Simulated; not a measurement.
System: CsEuCl3, space group Pm-3m.

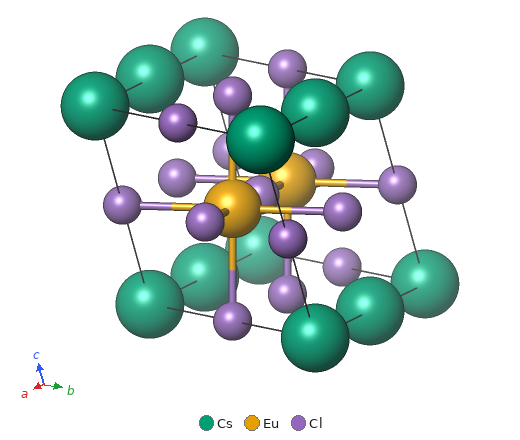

The structure (caesium teal, europium orange, chlorine purple). Some periodic images of atoms are drawn too.

Symmetry: Pm-3m, No. 221, cubic system. The conventional cell has a = 5.633 Å, b = 5.633 Å, c = 5.633 Å, α = 90.00°, β = 90.00°, γ = 90.00°. Nearest to Cs lie 12 Cl at 3.98 Å. Nearest to Eu lie 6 Cl at 2.82 Å. Nearest to Cl lie 2 Eu at 2.82 Å and 4 Cs at 3.98 Å. Farther neighbours and most contacts between anions are not listed.

```cif
data_structure
_symmetry_space_group_name_H-M 'P 1'
_symmetry_Int_Tables_number 1
_cell_length_a 11.2663
_cell_length_b 7.9665
_cell_length_c 7.9665
_cell_angle_alpha 60.000
_cell_angle_beta 45.000
_cell_angle_gamma 45.000
_cell_volume 357.50
loop_
_atom_site_label
_atom_site_type_symbol
_atom_site_fract_x
_atom_site_fract_y
_atom_site_fract_z
_atom_site_occupancy
Cs1 Cs 0.00000 0.00000 0.00000 1
Cs2 Cs 0.50000 0.00000 0.00000 1
Eu3 Eu 0.75000 0.50000 0.50000 1
Eu4 Eu 0.25000 0.50000 0.50000 1
Cl5 Cl 0.00000 0.50000 0.00000 1
Cl6 Cl 0.50000 0.50000 0.00000 1
Cl7 Cl 0.00000 0.00000 0.50000 1
Cl8 Cl 0.50000 0.00000 0.50000 1
Cl9 Cl 0.50000 0.50000 0.50000 1
Cl10 Cl 0.00000 0.50000 0.50000 1
```

Computed with an electronic-structure code: PBE with U = 6 eV on Eu f; plane-wave spin-polarised DFT, collinear, default PAW files, self-consistent single point. Run with cutoff 420 eV, 2×4×4 k-mesh, Fermi-Dirac occupations, smearing width 0.1 eV, search for lower states off, initial order antiferro q=(1/2,1/2,1/2) +-, supercell matrix ([2, 0, 0], [1, 1, 0], [1, 0, 1]), start orbitals atoms, PAW set soft 2, starting moments 0 0 7 -7 0 0 0 0 0 0 μB. Functional: PBE with U = 6 eV on Eu f. The cell is a computed entry of a database, at its computed volume; whether it is the phase that this substance takes at low temperature was not checked, so the results belong to this structure alone. The program's own search for lower states was off in the run that this rests on. The 4f shell is half filled, so it carries no orbital moment to first order.

Question: What does the calculation give for the site moment?

By Hund's rule a half-filled 4f shell holds seven parallel spins, so Eu carries about 7 μB. Opposed moments of equal size cancel, so the cell has no net moment. Symmetry leaves 3 kinds of site among the 10 atoms, and equivalent atoms carry values of equal size. Of the site moment by atom, the largest in size is 6.86 μB, on Eu3.

Site moment by atom:

| atom | site moment (μB) |
| --- | --- |
| Cs1 | 0.00 |
| Cs2 | 0.00 |
| Eu3 | 6.86 |
| Eu4 | -6.86 |
| Cl5 | 0.00 |
| Cl6 | 0.00 |
| Cl7 | 0.00 |
| Cl8 | 0.00 |
| Cl9 | 0.00 |
| Cl10 | 0.00 |

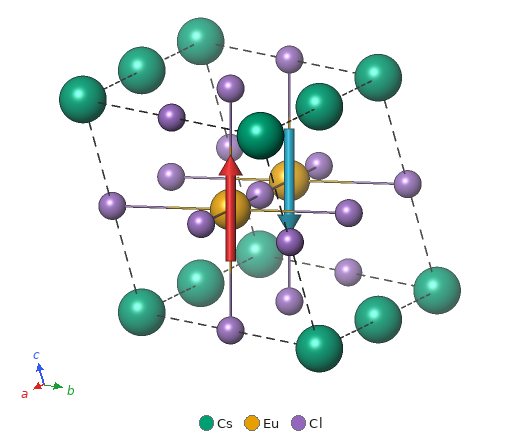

Site moment as arrows, the longest 6.86 μB. Up and down stand for the sign. Arrows give size and sign along the axis of quantisation, drawn up and down the page. The two directions have two colours.

Cost of the run (SCF, PBE+U, spin-polarised, CsEuCl3, 10 atoms, k-mesh 2×4×4, cutoff 420 eV): 4.8 s of wall time on 4 threads of Arm Neoverse V1, shared host.

[Logs and program files are shortened in this print: banners, set-up blocks, solver, clock and traceback lines can be left out without a mark of their own.]

[Logs are printed without paths, hosts, clocks, repeated set-up lines and the standing remarks that a program may print on its own settings, such as how far it seeks lower states.]

[Hosts, paths, dates, database ids (printed as entryN), source tags and the programs' standing remarks are cut or masked in the printed files.]

[Where a cell is said to come from a database of computed structures, the database is the Materials Project.]
